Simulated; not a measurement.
# The hydrogen interstitial H_i (bond centre, by O) in BaTiO3 (R3m) at charge 0

Wanted: the geometry of H_i (bond centre, by O) at charge 0 in BaTiO3 (R3m), and the states that it brings. We take a cell of 40 host atoms with 1 H put in.

Program: an electronic-structure code. Level of theory: plane-wave PAW DFT, LDA; relaxation and single points of a defect supercell. Results are calculated unless marked as measured.

**1. Set-up**

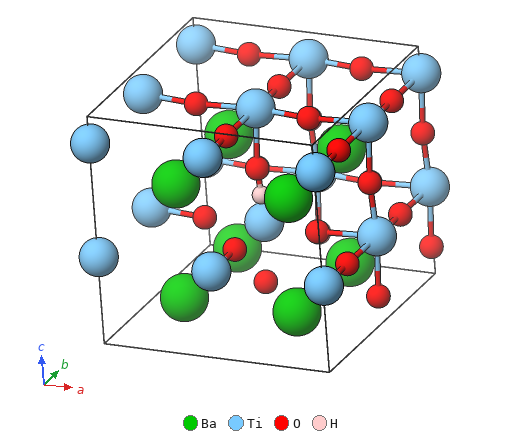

The starting structure, seen slightly off an axis (barium green, titanium blue, oxygen red, hydrogen pink). Bonds to atoms that aren't drawn are left out. Some periodic images of atoms are drawn too.

The cell holds 41 atoms: 8 Ba, 8 Ti, 24 O and 1 H. Its edges and angles: a = 7.891 Å, b = 7.891 Å, c = 7.891 Å, α = 89.9°, β = 89.9°, γ = 89.9°. It derives from BaTiO3 (space group R3m). Nearest the centre at fractional (0.751, 0.751, 0.373): H41 at 0.00 Å, Ti32 at 0.94 Å, O34 at 0.94 Å, O35 at 2.16 Å, O33 at 2.16 Å, O23 at 2.27 Å, O15 at 2.27 Å, Ba6 at 2.95 Å.

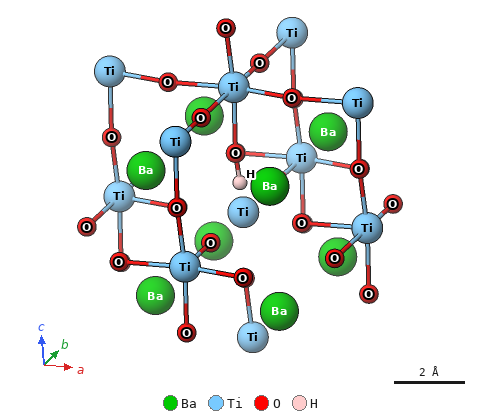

The atoms within 5 Å of the centre.

Structure file:

```xyz
41
Lattice="5.5763 3.2195 4.5610 -5.5763 3.2195 4.5610 0.0000 -6.4389 4.5610" Properties=species:S:1:pos:R:3 pbc="T T T"
Ba    0.0000    0.0000   -0.0072
Ti    0.0000    0.0000    3.4724
O    -1.3826    0.7982    4.4803
O     0.0000   -1.5964    4.4803
O     1.3826    0.7982    4.4803
Ba    0.0000   -3.2195    2.2733
Ti    0.0000   -3.2195    5.7529
O    -1.3826   -2.4212    6.7608
O     0.0000   -4.8159    6.7608
O     1.3826   -2.4212    6.7608
Ba   -2.7881    1.6097    2.2733
Ti   -2.7881    1.6097    5.7529
O    -4.1707    2.4080    6.7608
O    -2.7881    0.0133    6.7608
O    -1.4056    2.4080    6.7608
Ba   -2.7881   -1.6097    4.5538
Ti   -2.7881   -1.6097    8.0334
O    -4.1707   -0.8115    9.0413
O    -2.7881   -3.2062    9.0413
O    -1.4056   -0.8115    9.0413
Ba    2.7881    1.6097    2.2733
Ti    2.7881    1.6097    5.7529
O     1.4056    2.4080    6.7608
O     2.7881    0.0133    6.7608
O     4.1707    2.4080    6.7608
Ba    2.7881   -1.6097    4.5538
Ti    2.7881   -1.6097    8.0334
O     1.4056   -0.8115    9.0413
O     2.7881   -3.2062    9.0413
O     4.1707   -0.8115    9.0413
Ba    0.0000    3.2195    4.5538
Ti    0.0000    3.2195    8.0334
O    -1.3826    4.0177    9.0413
O     0.0000    1.6230    9.0413
O     1.3826    4.0177    9.0413
Ba    0.0000    0.0000    6.8343
Ti    0.0000    0.0000   10.3139
O    -1.3826    0.7982   11.3218
O     0.0000   -1.5964   11.3218
O     1.3826    0.7982   11.3218
H     0.0000    2.4295    8.5492
```

Screening for the image-charge correction: ε∞ = (6.34, 6.34, 6.04), ε0 = (86.50, 86.50, 48.10), computed on the host (DFPT, PBEsol, on the LDA cell), and a cell off the functional's own equilibrium shifts the ionic part.

The cell's shortest repeat is 7.9 Å.

The run is spin-polarised, with the moment locked to 1 μB.

**2. Geometry, LDA**

Random displacements of about 0.03 Å break the site symmetry at the start, so that the relaxation can reach a distorted minimum if there is one. Forces are taken at one point at (¼, ¼, ¼). The electron count is odd, so at least one spin is unpaired; this run locks the moment at 1 μB.

q0_M1.relax/input.yaml reads:

```yaml
crystal:
  lattice:
    - [2.78814502, 1.60973626, 2.28049556]
    - [-2.78814502, 1.60973626, 2.28049556]
    - [0.0, -3.21947257, 2.28049553]
  atoms:
    - { symbol: Ba, position: [-0.00105269, -0.00105269, -0.00105269] }
    - { symbol: Ti, position: [0.50755083, 0.50755083, 0.50755083] }
    - { symbol: O, position: [0.48957682, 0.98544922, 0.48957682] }
    - { symbol: O, position: [0.48957682, 0.48957682, 0.98544922] }
    - { symbol: O, position: [0.98544922, 0.48957682, 0.48957682] }
  supercell: [2, 2, 2]
  defects:
    - { interstitial: { symbol: H, position: [0.750572, 0.750572, 0.373264] } }
basis:
  ecutwfc: 420
  xc_grid: 2
hamiltonian:
  xc: lda
  pseudopotentials: { kind: paw, paw: { folder: soft_1 }, xc_functional: pbe }
kpoints:
  mp_grid: { grid: [1, 1, 1], shift: [0.25, 0.25, 0.25] }
magnetization:
  spin_polarized: true
  initial_magnetization: 1
  spin_locking: { lock_magnetization: hard }
scf:
  occupations: { method: fixed }
  max_iter: 100
output:
  forces: true
  charged_corrections: { epsilon: [6.34, 6.34, 6.04], static_epsilon: [86.5, 86.5, 48.1] }
relax:
  f_tol: 0.02
  max_steps: 80
  random_displacement: { amplitude: 0.03, seed: 684 }
checkpoint:
  write: "../q0_M1.relax.run"
  compress: false
  write_wavefunctions: true
  write_every: 100000
```

Started as:

```console
$ dft run input.yaml --threads 4 --pin off --max-ram 15073MiB --backend cpu --events-out ev --progress --plain --runs-dir out
```

Numbers of over 12 decimals in the logs are rounded to 6 here.

Output:

```text
[... repeated set-up lines and file paths are left out, and long positions are rounded to six places ...]
Engine: dft, aarch64-unknown-linux-gnu
Pseudopotentials: kind: paw
Pseudopotential: Ba, paw, valence charge 10, recommended cutoff 420 eV (normal), soft_1/Ba.paw
Pseudopotential: Ti, paw, valence charge 12, recommended cutoff 420 eV (normal), soft_1/Ti.paw
Pseudopotential: O, paw, valence charge 6, recommended cutoff 420 eV (normal), soft_1/O.paw
Pseudopotential: H, paw, valence charge 1, recommended cutoff 420 eV (normal), soft_1/H.paw
Functional definition: SPW92
  exchange = slater_x
  correlation = pw_c
Crystal: 41 atoms, lattice volume = 491.293 Å³
Basis set: ecut = 420 eV, 9651 PW (Γ), exchange–correlation on 108×108×108 points (8 copies of the dense FFT grid, shifted against one another)
Bands: 202, of which v1, the nominal top of the filled ones, is band 161 counted from 1 (160 counted from 0)
Symmetry: 1 space group operations
k-points: 1
Non-local potential: Ba, projectors of the file, l = 0: 3, l = 1: 2, l = 2: 2, l = 3: 2
Non-local potential: Ti, projectors of the file, l = 0: 3, l = 1: 2, l = 2: 3, l = 3: 1
Non-local potential: O, projectors of the file, l = 0: 2, l = 1: 2, l = 2: 1
Non-local potential: H, projectors of the file, l = 0: 2, l = 1: 1
PAW form: soft (Blöchl's): semilocal exchange-correlation on the pseudo side does not see the compensation charge
PAW frozen core: Ba, regenerated for the run's functional, and the local potential with it (the file was generated under x = pbe(κ = 0.804, μ = 0.219515), c = pbe(β = 0.066725))
PAW frozen core: Ti, regenerated for the run's functional, and the local potential with it (the file was generated under x = pbe(κ = 0.804, μ = 0.219515), c = pbe(β = 0.066725))
PAW frozen core: O, regenerated for the run's functional, and the local potential with it (the file was generated under x = pbe(κ = 0.804, μ = 0.219515), c = pbe(β = 0.066725))
PAW one-centre angular grid: Ba, 194 points (default); XC on 64 Gauss nodes
PAW one-centre angular grid: Ti, 590 points (default); XC on 64 Gauss nodes
PAW one-centre angular grid: O, 110 points (default); XC on 64 Gauss nodes
PAW one-centre angular grid: H, 110 points (default); XC on 64 Gauss nodes
Initial density: superposition of atomic densities (chi_scale 0.1, normalization cell, long waves kept (reshape's long-wave potential 0.02 eV rms))
Starting moments: Σ|m| = 1 μB on 41 of 41 sites
Initial wavefunctions: pseudopotential atomic-orbital guess
Functional: x = slater, c = lda
SCF iter   1: F=—  HF=-79244.866306 eV  |F-HF|=—  |Δ(HF+E_count)|=         —  Δρ=3.53e-2 (↑3.53e-2 ↓2.93e-2)  dr2=1.97e1  dr2_m=3.60e-1  M=1.000 μB ∫|m|=1.045 μB  β_m=0.30  ethr=3.10e-3  ⟨swp⟩=5.0  Hψ=1256  notcnv=0  defer=70
preconditioner: auto → Resta (q_TF=auto, 2.541 Å⁻¹)  ε∞=5.9  [insulator: Δε(μ)=0.003 eV  Ē_g=11.700 eV  n_scr=146 (ndim 8)  ℏωp=26.0 eV  f_vac=0.000  ε∞_Penn≈5.9]
spin=Collinear: Resta preconditioning applied to the charge; magnetization (m = ρ↑ − ρ↓) channel mixes plain (no charge-response kernel on spin).
SCF iter   2: F=—  HF=-79242.399901 eV  |F-HF|=—  |Δ(HF+E_count)|=    2.47e0  Δρ=1.90e-2 (↑1.90e-2 ↓1.84e-2)  dr2=7.18e0  dr2_m=9.56e-2  M=1.000 μB ∫|m|=1.028 μB  β_m=0.39  ethr=3.10e-3  ⟨swp⟩=3.0  Hψ=695  notcnv=0  defer=72
SCF iter   3: F=—  HF=-79241.514590 eV  |F-HF|=—  |Δ(HF+E_count)|=   8.85e-1  Δρ=1.41e-2 (↑1.41e-2 ↓1.11e-2)  dr2=3.23e0  dr2_m=1.08e-1  M=1.000 μB ∫|m|=1.055 μB  β_m=0.54  ethr=2.24e-3  ⟨swp⟩=3.0  Hψ=555  notcnv=0  defer=76
SCF iter   4: F=—  HF=-79241.094264 eV  |F-HF|=—  |Δ(HF+E_count)|=   4.20e-1  Δρ=1.19e-2 (↑1.19e-2 ↓4.78e-3)  dr2=1.40e0  dr2_m=1.08e-1  M=1.000 μB ∫|m|=1.115 μB  β_m=0.47  ethr=1.01e-3  ⟨swp⟩=3.0  Hψ=591  notcnv=0  defer=74
SCF iter   5: F=—  HF=-79240.881659 eV  |F-HF|=—  |Δ(HF+E_count)|=   2.13e-1  Δρ=7.23e-3 (↑7.23e-3 ↓2.27e-3)  dr2=3.19e-1  dr2_m=5.43e-2  M=1.000 μB ∫|m|=1.123 μB  β_m=0.69  ethr=4.37e-4  ⟨swp⟩=2.5  Hψ=468  notcnv=0  defer=75
SCF iter   6: F=—  HF=-79240.892723 eV  |F-HF|=—  |Δ(HF+E_count)|=   1.11e-2  Δρ=9.10e-3 (↑9.10e-3 ↓2.24e-3)  dr2=4.88e-1  dr2_m=8.96e-2  M=1.000 μB ∫|m|=1.145 μB  β_m=0.53  ethr=9.93e-5  ⟨swp⟩=3.0  Hψ=665  notcnv=0  defer=79
SCF iter   7: F=—  HF=-79240.863690 eV  |F-HF|=—  |Δ(HF+E_count)|=   2.90e-2  Δρ=7.99e-3 (↑7.99e-3 ↓9.73e-4)  dr2=2.97e-1  dr2_m=7.22e-2  M=1.000 μB ∫|m|=1.141 μB  β_m=0.54  ethr=9.93e-5  ⟨swp⟩=3.0  Hψ=340  notcnv=0  defer=79
SCF iter   8: F=—  HF=-79240.852036 eV  |F-HF|=—  |Δ(HF+E_count)|=   1.17e-2  Δρ=5.97e-3 (↑5.97e-3 ↓3.89e-4)  dr2=1.80e-1  dr2_m=4.00e-2  M=1.000 μB ∫|m|=1.125 μB  β_m=0.77  ethr=9.25e-5  ⟨swp⟩=2.0  Hψ=386  notcnv=0  defer=79
SCF iter   9: F=—  HF=-79240.861242 eV  |F-HF|=—  |Δ(HF+E_count)|=   9.21e-3  Δρ=7.33e-3 (↑7.33e-3 ↓6.92e-4)  dr2=2.67e-1  dr2_m=5.90e-2  M=1.000 μB ∫|m|=1.147 μB  β_m=0.53  ethr=5.61e-5  ⟨swp⟩=3.0  Hψ=500  notcnv=0  defer=79
SCF iter  10: F=—  HF=-79240.856916 eV  |F-HF|=—  |Δ(HF+E_count)|=   4.33e-3  Δρ=6.82e-3 (↑6.82e-3 ↓2.89e-4)  dr2=2.30e-1  dr2_m=5.19e-2  M=1.000 μB ∫|m|=1.147 μB  β_m=0.77  ethr=5.61e-5  ⟨swp⟩=2.0  Hψ=337  notcnv=0  defer=79
SCF iter  11: F=—  HF=-79240.850047 eV  |F-HF|=—  |Δ(HF+E_count)|=   6.87e-3  Δρ=4.37e-3 (↑4.37e-3 ↓1.23e-4)  dr2=1.02e-1  dr2_m=2.15e-2  M=1.000 μB ∫|m|=1.121 μB  β_m=0.77  ethr=5.61e-5  ⟨swp⟩=2.0  Hψ=336  notcnv=0  defer=78
SCF iter  12: F=—  HF=-79240.850578 eV  |F-HF|=—  |Δ(HF+E_count)|=   5.30e-4  Δρ=5.62e-3 (↑5.62e-3 ↓1.71e-4)  dr2=1.62e-1  dr2_m=3.53e-2  M=1.000 μB ∫|m|=1.125 μB  β_m=0.49  ethr=3.16e-5  ⟨swp⟩=1.5  Hψ=333  notcnv=0  defer=79
SCF iter  13: F=—  HF=-79240.849347 eV  |F-HF|=—  |Δ(HF+E_count)|=   1.23e-3  Δρ=2.07e-3 (↑2.07e-3 ↓5.89e-5)  dr2=8.68e-3  dr2_m=4.82e-3  M=1.000 μB ∫|m|=1.092 μB  β_m=0.39  ethr=3.16e-5  ⟨swp⟩=1.0  Hψ=332  notcnv=0  defer=72
SCF iter  14: F=—  HF=-79240.850779 eV  |F-HF|=—  |Δ(HF+E_count)|=   1.43e-3  Δρ=4.28e-3 (↑4.28e-3 ↓3.97e-5)  dr2=9.48e-2  dr2_m=2.07e-2  M=1.000 μB ∫|m|=1.120 μB  β_m=0.39  ethr=2.70e-6  ⟨swp⟩=1.0  Hψ=404  notcnv=0  defer=74
SCF iter  15: F=—  HF=-79240.850326 eV  |F-HF|=—  |Δ(HF+E_count)|=   4.53e-4  Δρ=2.71e-3 (↑2.71e-3 ↓4.65e-5)  dr2=3.66e-2  dr2_m=8.24e-3  M=1.000 μB ∫|m|=1.102 μB  β_m=0.44  ethr=2.70e-6  ⟨swp⟩=2.0  Hψ=336  notcnv=0  defer=74
SCF iter  16: F=—  HF=-79240.850132 eV  |F-HF|=—  |Δ(HF+E_count)|=   1.94e-4  Δρ=1.12e-3 (↑1.12e-3 ↓2.17e-5)  dr2=2.94e-3  dr2_m=1.43e-3  M=1.000 μB ∫|m|=1.092 μB  β_m=0.10  ethr=2.70e-6  ⟨swp⟩=2.0  Hψ=335  notcnv=0  defer=73
[...]
relax step  11: F+E_penalty+E_count = -79251.57687503 eV  Δ(F+E_penalty+E_count) = -2.346e-1 eV  max|allowed force component| = 2.671e-1 eV/Å  Δτ_max = 0.2000 Å  (8 SCF iters, dr2 threshold 1.00e-4 eV, accepted)
relax step  12: F+E_penalty+E_count = -79251.34058652 eV  Δ(F+E_penalty+E_count) = +2.363e-1 eV  max|allowed force component| = 2.293e0 eV/Å  Δτ_max = 0.2000 Å  (11 SCF iters, dr2 threshold 4.46e-6 eV, rejected (line search))
relax step  13: F+E_penalty+E_count = -79251.58581800 eV  Δ(F+E_penalty+E_count) = -8.943e-3 eV  max|allowed force component| = 3.774e-1 eV/Å  Δτ_max = 0.0981 Å  (13 SCF iters, accepted)
relax step  14: F+E_penalty+E_count = -79251.60367208 eV  Δ(F+E_penalty+E_count) = -1.785e-2 eV  max|allowed force component| = 2.113e-1 eV/Å  Δτ_max = 0.0762 Å  (11 SCF iters, dr2 threshold 8.90e-6 eV, accepted)
relax step  15: F+E_penalty+E_count = -79251.53393222 eV  Δ(F+E_penalty+E_count) = +6.974e-2 eV  max|allowed force component| = 4.656e-1 eV/Å  Δτ_max = 0.1019 Å  (10 SCF iters, dr2 threshold 1.40e-5 eV, rejected (line search))
relax step  16: F+E_penalty+E_count = -79251.60884745 eV  Δ(F+E_penalty+E_count) = -5.175e-3 eV  max|allowed force component| = 6.858e-2 eV/Å  Δτ_max = 0.0510 Å  (13 SCF iters, accepted)
relax step  17: F+E_penalty+E_count = -79251.61142514 eV  Δ(F+E_penalty+E_count) = -2.578e-3 eV  max|allowed force component| = 2.717e-2 eV/Å  Δτ_max = 0.0344 Å  (10 SCF iters, dr2 threshold 4.95e-7 eV, accepted)
SCF iter   1: F=—  HF=-79251.610869 eV  |F-HF|=—  |Δ(HF+E_count)|=         —  Δρ=1.42e-4 (↑1.38e-4 ↓1.42e-4)  dr2=2.75e-4  dr2_m=3.80e-6  M=1.000 μB ∫|m|=1.158 μB  β_m=0.30  ethr=4.79e-6  ⟨swp⟩=4.0  Hψ=793  notcnv=0  defer=79
SCF iter   2: F=—  HF=-79251.610784 eV  |F-HF|=—  |Δ(HF+E_count)|=   8.53e-5  Δρ=9.99e-5 (↑9.99e-5 ↓9.94e-5)  dr2=1.36e-4  dr2_m=2.79e-6  M=1.000 μB ∫|m|=1.158 μB  β_m=0.61  ethr=8.55e-8  ⟨swp⟩=2.0  Hψ=566  notcnv=0  defer=72
SCF iter   3: F=—  HF=-79251.610762 eV  |F-HF|=—  |Δ(HF+E_count)|=   2.20e-5  Δρ=2.11e-4 (↑2.11e-4 ↓3.92e-5)  dr2=6.00e-4  dr2_m=4.01e-5  M=1.000 μB ∫|m|=1.158 μB  β_m=0.42  ethr=4.23e-8  ⟨swp⟩=2.0  Hψ=594  notcnv=0  defer=72  recentre
SCF iter   4: F=—  HF=-79251.610780 eV  |F-HF|=—  |Δ(HF+E_count)|=   1.87e-5  Δρ=3.52e-5 (↑3.52e-5 ↓1.43e-5)  dr2=1.64e-5  dr2_m=1.04e-6  M=1.000 μB ∫|m|=1.158 μB  β_m=0.41  ethr=4.23e-8  ⟨swp⟩=2.0  Hψ=469  notcnv=0  defer=72
SCF iter   5: F=—  HF=-79251.611593 eV  |F-HF|=—  |Δ(HF+E_count)|=   8.12e-4  Δρ=8.18e-6 (↑8.10e-6 ↓8.18e-6)  dr2=7.22e-7  dr2_m=4.91e-9  M=1.000 μB ∫|m|=1.158 μB  β_m=0.60  ethr=5.10e-9  ⟨swp⟩=2.0  Hψ=406  notcnv=0  defer=72
SCF iter   6: F=—  HF=-79251.611593 eV  |F-HF|=—  |Δ(HF+E_count)|=   1.14e-7  Δρ=3.36e-6 (↑3.36e-6 ↓2.94e-6)  dr2=1.86e-7  dr2_m=2.02e-9  M=1.000 μB ∫|m|=1.158 μB  β_m=0.57  ethr=2.25e-10  ⟨swp⟩=2.0  Hψ=608  notcnv=0  defer=72
iter 7 did not close the SCF: its close was put off for a magnetic moment that had not settled (scf_convergence_deferred on its scf_iter line)
SCF iter   7: F=-79251.611592 eV  HF=-79251.611592 eV  |F-HF|=2.16e-8  |Δ(HF+E_count)|=   2.23e-8  Δρ=1.37e-6 (↑1.37e-6 ↓1.12e-6)  dr2=3.08e-8  dr2_m=5.72e-10  M=1.000 μB ∫|m|=1.158 μB  β_m=0.57  ethr=3.12e-11  ⟨swp⟩=4.0  Hψ=1124  notcnv=0
SCF iter   8: F=-79251.611592 eV  HF=-79251.611592 eV  |F-HF|=4.69e-9  |Δ(HF+E_count)|=   2.97e-9  Δρ=7.27e-7 (↑7.27e-7 ↓5.54e-7)  dr2=7.39e-9  dr2_m=2.45e-10  M=1.000 μB ∫|m|=1.158 μB  ethr=9.59e-12  ⟨swp⟩=1.5  Hψ=889  notcnv=0
SCF 18 converged in 8 iterations: F = -79251.611592 eV  dr2 = 7.39e-9
relax step  18: F+E_penalty+E_count = -79251.61159248 eV  Δ(F+E_penalty+E_count) = -1.673e-4 eV  max|allowed force component| = 5.703e-3 eV/Å  Δτ_max = 0.0036 Å  (8 SCF iters, accepted)
NSCF: frozen V_eff on 1 k-points
the band table was solved once a step of the walk had ended and its energy, with any forces and stress, was formed, with the checks that follow a solve (1806 applications of the Hamiltonian). They found nothing against the state; [...]
SCF converged after 8 iterations
Stability checked in part: among states of this total moment the steps that led to this state did not find it unstable. No probe was made; neither looks for a lower state of another moment (fixed_total_moment; see scf.lower_state_search)
Magnetization: 1.0000 μB (161.0000 up, 160.0000 down)
Absolute magnetization: 1.1586 μB (∫|ρ↑−ρ↓|, with the PAW one-centre terms)
Spin contamination: 0.0014 ħ² per cell (⟨S²⟩ above its minimum at these occupations)
Per-site moments (μB) at R_I (Å): [(0.00150703, 1.132717), (0.046584, 0.785255), (-0.00368059, 0.789567), [... 38 left out ...]
Free energy (F): -79251.611592 eV
Harris-Foulkes:  -79251.611592 eV  (|F-HF|=4.69e-9)
Internal energy: -79251.611592 eV  (E = F + TS)
E sigma→0 (E₀):  -79251.611592 eV
Fermi energy:    13.055915 (↑ 13.055915, ↓ 10.368360) eV
--- Per-component energies (eV) ---
  E_band       = -978.063986
  E_kinetic    = 7595.546998
  E_local      = -17067.634680  (includes V_loc(G=0)·N_el)
  E_nonlocal   = 2575.231057
  E_hartree    = 6565.926963
  E_xc         = -4229.654002
  E_vxc        = -4421.963798  (∫ρ·V_xc dr)
  E_paw        = -51795.255944  (= ΣΔE_a)
  E_vpaw       = -2791.114646  (= ΣTr[D̂ρ^β])
  E_aug_tail   = 0.017134  (compensation charges beyond the density's cutoff)
  E_ewald      = -22902.982998
  E_core_change = 7.193879  (= ΣΔE_core)
  E_smearing   = -0.000000  (= −TS)
  E_closure    = 0.000000  (closes the sum)
  Σ components = -79251.611592   (vs F -79251.611592, Δ=0.00e0)
--- Forces (eV/Å), atoms counted from 1 ---
  atom   1  Ba    -0.00071069     0.00255878    -0.00069826
  atom   2  Ti     0.00200792    -0.00087086    -0.00067294
  [... 3 atoms left out ...]
  atom   6  Ba     0.00082491    -0.00041371     0.00114327
  [... 8 atoms left out ...]
  atom  15  O      0.00064323     0.00120465    -0.00219842
  atom  16  Ba    -0.00287687     0.00140416     0.00074832
  [... 6 atoms left out ...]
  atom  23  O      0.00106152    -0.00118728     0.00057652
  [... 2 atoms left out ...]
  atom  26  Ba    -0.00267143    -0.00198473     0.00240146
  [... 5 atoms left out ...]
  atom  32  Ti     0.00498410    -0.00254545     0.00502481
  atom  33  O      0.00175032    -0.00140481     0.00022142
  atom  34  O     -0.00468232     0.00570372    -0.00073150
  atom  35  O     -0.00251350     0.00145247    -0.00352177
  [... 5 atoms left out ...]
  atom  41  H      0.00025904    -0.00017467    -0.00320098
  max |Σ_I F_I| component: 2.72e-5 eV/Å
--- Band table (eV) ---
  k-point 0 ↑: bands = ["-44.9696", "-44.9536", "-44.9459", "-44.9446", [... 194 left out ...] "17.7031", "17.7567", "17.8696", "18.0089"]
  k-point 0 ↓: bands = ["-44.9126", "-44.8920", "-44.8877", "-44.8871", [... 194 left out ...] "17.7072", "17.7587", "17.8849", "18.0344"]
--- Relaxed structure (18 steps of the walk, 16 accepted, 0 SCFs on fresh bases) ---
  F+E_penalty+E_count = -79251.61159248 eV   max|allowed force component| = 5.703e-3 eV/Å
  atoms:
    - { symbol: Ba, position: [-0.003445, 0.000589, -0.002867] }
    - { symbol: Ti, position: [0.250230, 0.251502, 0.246444] }
    [... 3 atoms left out ...]
    - { symbol: Ba, position: [0.001869, 0.012235, 0.499160] }
    [... 8 atoms left out ...]
    - { symbol: O, position: [0.492642, 0.745757, 0.243911] }
    - { symbol: Ba, position: [0.002468, 0.484990, 0.499126] }
    [... 6 atoms left out ...]
    - { symbol: O, position: [0.740114, 0.494084, 0.241000] }
    [... 2 atoms left out ...]
    - { symbol: Ba, position: [0.495104, -0.000457, 0.495957] }
    [... 5 atoms left out ...]
    - { symbol: Ti, position: [0.732393, 0.753605, 0.226710] }
    - { symbol: O, position: [0.739552, 0.993113, 0.240261] }
    - { symbol: O, position: [0.748763, 0.744667, 0.492389] }
    - { symbol: O, position: [0.986936, 0.745591, 0.261328] }
    [... 5 atoms left out ...]
    - { symbol: H, position: [0.867037, 0.748365, 0.446833] }
```

Elapsed: 3.9 min, on 4 threads of Arm Neoverse V1, shared host; peak memory 1.3 GiB; 15 min of CPU time.

(Continued in part 2 of 2.)

[Logs are printed without paths, hosts, clocks, repeated set-up lines and the standing remarks that a program may print on its own settings, such as how far it seeks lower states.]

[Hosts, paths, dates, database ids (printed as entryN), source tags and the programs' standing remarks are cut or masked in the printed files.]

[A defect's name tells the site on which it was built; relaxed atoms can leave that site.]

[For some hosts the program warned that the k-mesh of the response run may be too coarse for force constants and the static dielectric constant; such warnings are not shown here.]
